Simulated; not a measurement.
# Run report: InGaP2, single-point calculation

System: InGaP2 (4 atoms in the cell).
Method: DFT PBE, spin-orbit coupling, plane waves, PAW; levels and slopes on a dense k mesh at the converged density.

The structure derives from a Materials Project entry.

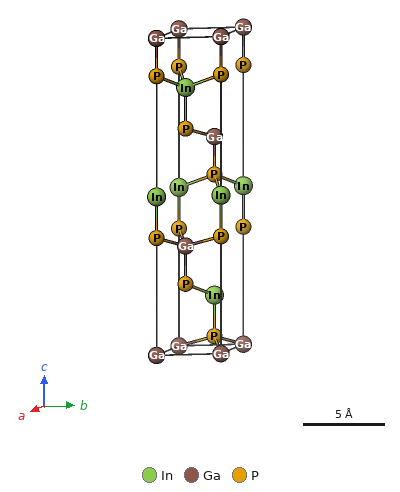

**Figure 1.** The structure (ball-and-stick view of the cell 3 times as large as that of the calculation, set on its symmetry axes, seen slightly off an axis). Near neighbours in the crystal (not all of them lie inside the picture): In has 4 P at 2.52 to 2.58 Å; Ga has 4 P at 2.38 to 2.45 Å; P has 1 Ga at 2.38 Å and 3 In at 2.52 Å; P has 3 Ga at 2.45 Å and 1 In at 2.58 Å.

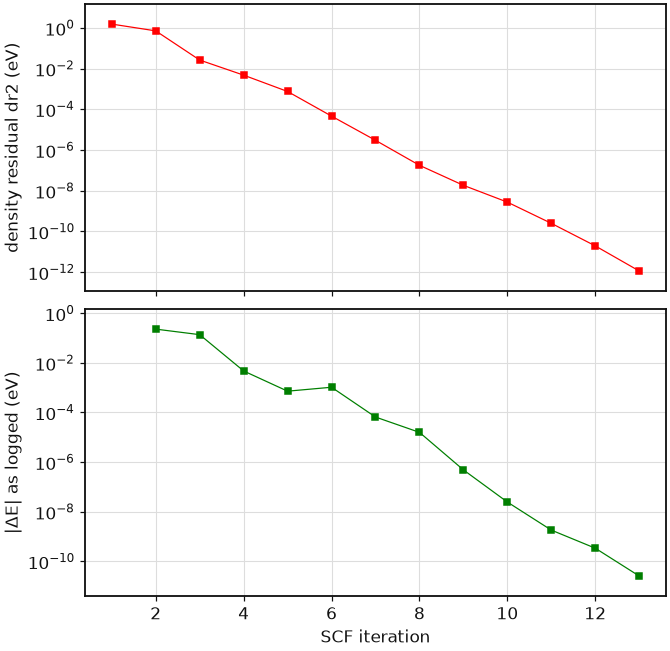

**Figure 2.** Convergence of the self-consistent field: density residual dr2 and size of the energy change against the SCF iteration. The residual falls at every step.

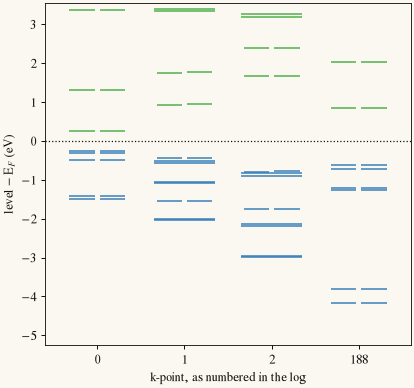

**Figure 3.** Kohn–Sham levels near the Fermi level (dotted) at the few k-points that the log prints; levels within 0.02 eV of each other stand side by side. Among these points the highest filled and lowest empty levels are 0.52 eV apart, which is the gap on the mesh.

The input that produced these results follows, with the program's output.

## The input
```yaml
crystal:
  lattice:
    - [2.02737177, 1.17050363, 6.63434277]
    - [-2.02737177, 1.17050363, 6.63434277]
    - [0.0, -2.34100727, 6.63434277]
  atoms:
    - { symbol: In, position: [0.499753, 0.499753, 0.499753] }
    - { symbol: Ga, position: [0.999781, 0.999781, 0.999781] }
    - { symbol: P, position: [0.880425, 0.880425, 0.880425] }
    - { symbol: P, position: [0.370042, 0.370042, 0.370042] }
basis:
  ecutwfc: 420
kpoints:
  mp_grid: { grid: [12, 12, 12] }
hamiltonian:
  xc: pbe
scf:
  occupations: { method: gaussian, width: 0.05 }
output:
  forces: true
  eigenvalues: true
  eigenstates:
    nscf_kmesh: { grid: [12, 12, 12] }
    top_band: c12
    de_dk: true
    localisation: true
  stress: true
checkpoint:
  write: ck
  compress: false
  write_wavefunctions: false
  write_every: 100000
magnetization:
  noncollinear: true
  spin_orbit: true
```

Run as:
```bash
dft run input.yaml --threads 2 --pin off --max-ram 5120MiB --backend cpu --events-out ev --progress --plain --runs-dir out
```

## What the program printed
```
basis.fft_grid_basis auto: the FFT boxes are laid along the combinations [[1, 0, -1], [0, 1, -1], [0, 0, 1]] of the cell's own vectors, 4.055, 4.055 and 7.035 Å long. The dense box has 30×30×48 points. Along the cell's own vectors, as sized, it would have 48×48×48, 2.56 times as many. Of the 6 symmetry operations that the crystal satisfies within crystal.symmetry.tolerance (time reversal apart; of a slab, those that keep its plane) the dense box along the cell's own vectors carries 6, and the one as laid loses 4 of those. basis.fft_grid_basis: typed keeps the cell's own vectors: state it where this run's energies or levels are differenced outside the engine with another run's, or held beside a run that keeps those vectors.
Engine: dft, x86_64-unknown-linux-gnu
Pseudopotentials: kind: paw_fr
Pseudopotential: In, paw_fr, valence charge 13, recommended cutoff 420 eV (normal), In.paw#standard-fr
Pseudopotential: Ga, paw_fr, valence charge 13, recommended cutoff 420 eV (normal), Ga.paw#standard-fr
Pseudopotential: P, paw_fr, valence charge 5, recommended cutoff 420 eV (normal), P.paw#standard-fr
Functional definition: PBE
  parameter kappa = 0.804
  parameter beta = 0.06672455060314922
  exchange = pbe_x(kappa = kappa, mu = beta*pi^2/3)
  correlation = pbe_c(beta = beta)
non-collinear run that drives no moment, with spin-orbit: no starting moment large enough to seed its density (crystal.atoms[].spin), no starting occupations that ask for one, no magnetisation constraint and no magnetic field, so the semilocal B_xc is pinned to zero
Crystal: 4 atoms, lattice volume = 94.462 Å³
Basis set: ecut = 420 eV, 1853 PW (Γ), FFT grids on a1−a3, a2−a3, a3, exchange–correlation on 60×60×96 points (8 copies of the dense FFT grid, shifted against one another)
Bands: 44, of which v1, the nominal top of the filled ones, is band 36 counted from 1 (35 counted from 0)
Symmetry: 6 space group operations + 6 with time reversal
Magnetic group: BNS 160.66 (UNI 1296), of the structure as read, at distance tolerance 4.6e-5 Å
k-points: 189 of 1728 (time reversal used)
Projection manifold: j_resolved (fully-relativistic pseudo-atomic orbitals)
Non-local potential: In, projectors of the file, l = 0: 2, l = 1: 4, l = 2: 4, l = 3: 4
Non-local potential: Ga, projectors of the file, l = 0: 2, l = 1: 4, l = 2: 6, l = 3: 2
Non-local potential: P, projectors of the file, l = 0: 2, l = 1: 4, l = 2: 4
PAW form: soft (Blöchl's): semilocal exchange-correlation on the pseudo side does not see the compensation charge
PAW one-centre angular grid: In, 590 points (default); XC on 64 Gauss nodes
PAW one-centre angular grid: Ga, 590 points (default); XC on 64 Gauss nodes
PAW one-centre angular grid: P, 110 points (default); XC on 64 Gauss nodes
Initial density: superposition of atomic densities (chi_scale 0.1, normalization cell, long waves kept (reshape's long-wave potential 0.02 eV rms))
Initial wavefunctions: pseudopotential atomic-orbital guess
Functional: x = pbe(κ = 0.804, μ = 0.2195149727645171), c = pbe(β = 0.06672455060314922)
SCF iter   1: F=—  HF=-10895.793321 eV  |F-HF|=—  |Δ(HF+E_count)|=         —  Δρ=3.70e-2  dr2=1.53e0  dr2_m=0.00e0 (ungated)  ethr=3.10e-3  |M|=0.00e0 ∫|m|=0.00e0 μB  |m|>n=0.0e0 m-floor=0.0e0 τ_xc=0.0e0  β_m=0.30  ⟨swp⟩=7.2  Hψ=42789  notcnv=0
preconditioner: auto → Resta (q_TF=auto, 2.323 Å⁻¹)  ε∞=4.0  [insulator: Δε(μ)=0.900 eV  Ē_g=13.220 eV  σ=0.050 eV  W_gap=1.00  n_scr=22 (ndim 8)  ℏωp=22.9 eV  f_vac=0.000  D(μ)=0.00/eV (n_scr^D=0)  ε∞_Penn≈4.0]
spin=Noncollinear: Resta preconditioning applied to the charge; magnetization (m_x, m_y, m_z) channels mix plain (no charge-response kernel on spin).
SCF iter   2: F=—  HF=-10895.564474 eV  |F-HF|=—  |Δ(HF+E_count)|=   2.29e-1  Δρ=2.66e-2  dr2=7.10e-1  dr2_m=0.00e0 (ungated)  ethr=3.10e-3  |M|=0.00e0 ∫|m|=0.00e0 μB  |m|>n=0.0e0 m-floor=0.0e0 τ_xc=0.0e0  β_m=0.60  ⟨swp⟩=2.0  Hψ=10354  notcnv=0  defer=394
SCF iter   3: F=—  HF=-10895.427648 eV  |F-HF|=—  |Δ(HF+E_count)|=   1.37e-1  Δρ=5.06e-3  dr2=2.62e-2  dr2_m=0.00e0 (ungated)  ethr=1.97e-3  |M|=0.00e0 ∫|m|=0.00e0 μB  |m|>n=0.0e0 m-floor=0.0e0 τ_xc=0.0e0  β_m=0.70  ⟨swp⟩=2.9  Hψ=11626  notcnv=0  defer=542
SCF iter   4: F=—  HF=-10895.432358 eV  |F-HF|=—  |Δ(HF+E_count)|=   4.71e-3  Δρ=2.09e-3  dr2=4.75e-3  dr2_m=0.00e0 (ungated)  ethr=7.28e-5  |M|=0.00e0 ∫|m|=0.00e0 μB  |m|>n=0.0e0 m-floor=0.0e0 τ_xc=0.0e0  β_m=0.62  ⟨swp⟩=2.2  Hψ=16066  notcnv=0  defer=538
SCF iter   5: F=—  HF=-10895.431636 eV  |F-HF|=—  |Δ(HF+E_count)|=   7.22e-4  Δρ=8.77e-4  dr2=7.48e-4  dr2_m=0.00e0 (ungated)  ethr=1.32e-5  |M|=0.00e0 ∫|m|=0.00e0 μB  |m|>n=0.0e0 m-floor=0.0e0 τ_xc=0.0e0  β_m=0.81  ⟨swp⟩=2.0  Hψ=15166  notcnv=0  defer=538
SCF iter   6: F=—  HF=-10895.432672 eV  |F-HF|=—  |Δ(HF+E_count)|=   1.04e-3  Δρ=2.03e-4  dr2=4.61e-5  dr2_m=0.00e0 (ungated)  ethr=2.08e-6  |M|=0.00e0 ∫|m|=0.00e0 μB  |m|>n=0.0e0 m-floor=0.0e0 τ_xc=0.0e0  β_m=0.89  ⟨swp⟩=3.0  Hψ=14717  notcnv=0  defer=538
SCF iter   7: F=—  HF=-10895.432737 eV  |F-HF|=—  |Δ(HF+E_count)|=   6.54e-5  Δρ=5.78e-5  dr2=2.99e-6  dr2_m=0.00e0 (ungated)  ethr=1.28e-7  |M|=0.00e0 ∫|m|=0.00e0 μB  |m|>n=0.0e0 m-floor=0.0e0 τ_xc=0.0e0  β_m=0.85  ⟨swp⟩=2.0  Hψ=13842  notcnv=0  defer=538
SCF iter   8: F=—  HF=-10895.432753 eV  |F-HF|=—  |Δ(HF+E_count)|=   1.58e-5  Δρ=1.44e-5  dr2=1.77e-7  dr2_m=0.00e0 (ungated)  ethr=8.31e-9  |M|=0.00e0 ∫|m|=0.00e0 μB  |m|>n=0.0e0 m-floor=0.0e0 τ_xc=0.0e0  β_m=0.93  ⟨swp⟩=2.4  Hψ=14456  notcnv=0  defer=538
SCF iter   9: F=—  HF=-10895.432753 eV  |F-HF|=—  |Δ(HF+E_count)|=   4.85e-7  Δρ=3.64e-6  dr2=1.84e-8  dr2_m=0.00e0 (ungated)  ethr=4.91e-10  |M|=0.00e0 ∫|m|=0.00e0 μB  |m|>n=0.0e0 m-floor=0.0e0 τ_xc=0.0e0  β_m=0.96  ⟨swp⟩=3.7  Hψ=17682  notcnv=0  defer=538
SCF iter  10: F=—  HF=-10895.432753 eV  |F-HF|=—  |Δ(HF+E_count)|=   2.45e-8  Δρ=1.40e-6  dr2=2.75e-9  dr2_m=0.00e0 (ungated)  ethr=5.11e-11  |M|=0.00e0 ∫|m|=0.00e0 μB  |m|>n=0.0e0 m-floor=0.0e0 τ_xc=0.0e0  β_m=0.95  ⟨swp⟩=2.4  Hψ=13374  notcnv=0  defer=538
SCF iter  11: F=—  HF=-10895.432753 eV  |F-HF|=—  |Δ(HF+E_count)|=   1.81e-9  Δρ=3.82e-7  dr2=2.50e-10  dr2_m=0.00e0 (ungated)  ethr=7.63e-12  |M|=0.00e0 ∫|m|=0.00e0 μB  |m|>n=0.0e0 m-floor=0.0e0 τ_xc=0.0e0  β_m=0.97  ⟨swp⟩=2.0  Hψ=13826  notcnv=0  defer=538
SCF iter  12: F=—  HF=-10895.432753 eV  |F-HF|=—  |Δ(HF+E_count)|=  3.38e-10  Δρ=1.35e-7  dr2=1.95e-11  dr2_m=0.00e0 (ungated)  ethr=1.00e-12  |M|=0.00e0 ∫|m|=0.00e0 μB  |m|>n=0.0e0 m-floor=0.0e0 τ_xc=0.0e0  β_m=0.99  ⟨swp⟩=2.0  Hψ=11027  notcnv=0  defer=538
SCF iter  13: F=-10895.432753 eV  HF=-10895.432753 eV  |F-HF|=5.46e-12  |Δ(HF+E_count)|=  2.55e-11  Δρ=4.37e-8  dr2=1.14e-12  dr2_m=0.00e0 (ungated)  ethr=1.00e-12  |M|=0.00e0 ∫|m|=0.00e0 μB  |m|>n=0.0e0 m-floor=0.0e0 τ_xc=0.0e0  ⟨swp⟩=14.2  Hψ=43428  notcnv=0
SCF 1 converged in 13 iterations: F = -10895.432753 eV  dr2 = 1.14e-12
  greatest PAW one-centre occupation: 0.994 electrons in one spin orbital (limit 2), on the Ga atom at site 1 (counted from 0), in its partial waves of l = 2
NSCF: frozen V_eff on 189 k-points
SCF converged after 13 iterations
Magnetization: |M| = 0.0000 μB,  M = (+0.0000, +0.0000, +0.0000) μB
Absolute magnetization: 0.0000 μB (∫|m|)
  site 0: m = (+0.0000, +0.0000, +0.0000) μB, |m| = 0.0000 μB  (R = 1.04 Å)
  site 1: m = (+0.0000, +0.0000, +0.0000) μB, |m| = 0.0000 μB  (R = 0.98 Å)
  site 2: m = (+0.0000, +0.0000, +0.0000) μB, |m| = 0.0000 μB  (R = 0.98 Å)
  site 3: m = (+0.0000, +0.0000, +0.0000) μB, |m| = 0.0000 μB  (R = 1.01 Å)
Free energy (F): -10895.432753 eV
Harris-Foulkes:  -10895.432753 eV  (|F-HF|=5.46e-12)
Internal energy: -10895.432753 eV  (E = F + TS)
E sigma→0 (E₀):  -10895.432753 eV
Fermi energy:    6.931322 eV
--- Per-component energies (eV) ---
  E_band       = -124.755632
  E_kinetic    = 497.548470
  E_local      = -3664.853254  (includes V_loc(G=0)·N_el)
  E_nonlocal   = 860.519706
  E_hartree    = 1595.970143
  E_xc         = -406.200007
  E_vxc        = -277.267498  (∫ρ·V_xc dr)
  E_paw        = -7286.497819  (= ΣΔE_a)
  E_vpaw       = -732.643228  (= ΣTr[D̂ρ^β])
  E_aug_tail   = -0.000080  (compensation charges beyond the density's cutoff)
  E_ewald      = -2491.919913
  E_smearing   = -0.000000  (= −TS)
  E_closure    = 0.000000  (closes the sum)
  Σ components = -10895.432753   (vs F -10895.432753, Δ=0.00e0)
--- Forces (eV/Å), atoms counted from 1 ---
  atom   1  In     0.00000000     0.00000000    -0.06238190
  atom   2  Ga     0.00000000    -0.00000000     0.00708703
  atom   3  P      0.00000000    -0.00000000     0.00404366
  atom   4  P     -0.00000000    -0.00000000     0.05125129
  max |Σ_I F_I| component: 7.17e-8 eV/Å
--- Stress (GPa, compression-positive) ---
        0.019527       0.000000       0.000000
        0.000000       0.019527      -0.000000
        0.000000      -0.000000       0.078153
  P = ⅓ Tr σ = 0.0391 GPa (0.391 kbar)
--- Band table (eV; the first three rows and the last of 189) ---
  k-point 0: bands = ["-8.2554", "-8.2554", "-8.2394", "-8.2394", "-7.9714", "-7.9714", "-7.9652", "-7.9652", "-7.8131", "-7.8131", "-7.7796", "-7.7796", "-7.7556", "-7.7556", "-7.1853", "-7.1853", "-7.1001", "-7.1001", "-7.0597", "-7.0597", "-5.1563", "-5.1563", "-3.3651", "-3.3651", "0.5722", "0.5722", "5.4391", "5.4391", "5.5163", "5.5163", "6.4475", "6.4475", "6.6167", "6.6167", "6.6703", "6.6703", "7.1923", "7.1923", "8.2468", "8.2468", "10.3023", "10.3023", "10.5276", "10.5276"]
  k-point 1: bands = ["-8.2591", "-8.2526", "-8.2390", "-8.2390", "-7.9830", "-7.9722", "-7.9603", "-7.9564", "-7.8186", "-7.8084", "-7.7810", "-7.7771", "-7.7563", "-7.7562", "-7.2024", "-7.1705", "-7.1031", "-7.0938", "-7.0621", "-7.0615", "-5.0828", "-5.0820", "-3.3180", "-3.3148", "0.6143", "0.6185", "4.8906", "4.9139", "5.3912", "5.3949", "5.8519", "5.8783", "6.3713", "6.4072", "6.4928", "6.4971", "7.8665", "7.8679", "8.6889", "8.6915", "10.2774", "10.3303", "10.6267", "10.6628"]
  k-point 2: bands = ["-8.2626", "-8.2510", "-8.2386", "-8.2379", "-7.9943", "-7.9752", "-7.9532", "-7.9471", "-7.8237", "-7.8057", "-7.7809", "-7.7742", "-7.7581", "-7.7574", "-7.2169", "-7.1616", "-7.1020", "-7.0874", "-7.0674", "-7.0633", "-4.8671", "-4.8646", "-3.1816", "-3.1772", "0.7219", "0.7296", "3.9444", "3.9691", "4.7491", "4.7879", "5.1767", "5.1815", "6.0381", "6.0986", "6.1355", "6.1462", "8.5965", "8.5966", "9.3127", "9.3255", "10.1215", "10.1911", "11.0061", "11.0073"]
  k-point 188: bands = ["-8.2547", "-8.2547", "-8.2393", "-8.2393", "-7.9664", "-7.9664", "-7.9641", "-7.9641", "-7.8193", "-7.8193", "-7.7795", "-7.7795", "-7.7566", "-7.7566", "-7.1880", "-7.1880", "-7.1016", "-7.1016", "-7.0603", "-7.0603", "-4.6136", "-4.6136", "-4.3027", "-4.3027", "2.7735", "2.7735", "3.1210", "3.1210", "5.6594", "5.6594", "5.7206", "5.7206", "6.2162", "6.2162", "6.3105", "6.3105", "7.7775", "7.7775", "8.9634", "8.9634", "10.8782", "10.8782", "10.9682", "10.9682"]
--- Fermi surface from the table of eigenstates not read: on its mesh, or on one of the eight of every second point, the electrons fill whole bands (an insulator's do; a metal wants a denser output.eigenstates.nscf_kmesh) ---
```

## Results in brief

| quantity | value |
| --- | --- |
| outcome | converged |
| space group (tolerance 0.01 Å) | R3m (160) |
| electrons treated | 36 |
| free energy | −10895.4328 eV |
| Fermi energy | 6.931 eV |
| gap on the k-point mesh | 0.52 eV |
| net moment of the cell | 0.00 μB |
| integrated absolute moment | 0.00 μB |
| pressure | 0.04 GPa |
| largest force (length of the vector) | 0.062 eV/Å |
| hardware | 2 threads of Intel Xeon (Granite Rapids), 32 GiB of memory available, shared host |
| wall time | 2.3 min (CPU time 4.5 min) |
| peak memory | 1.5 GiB |
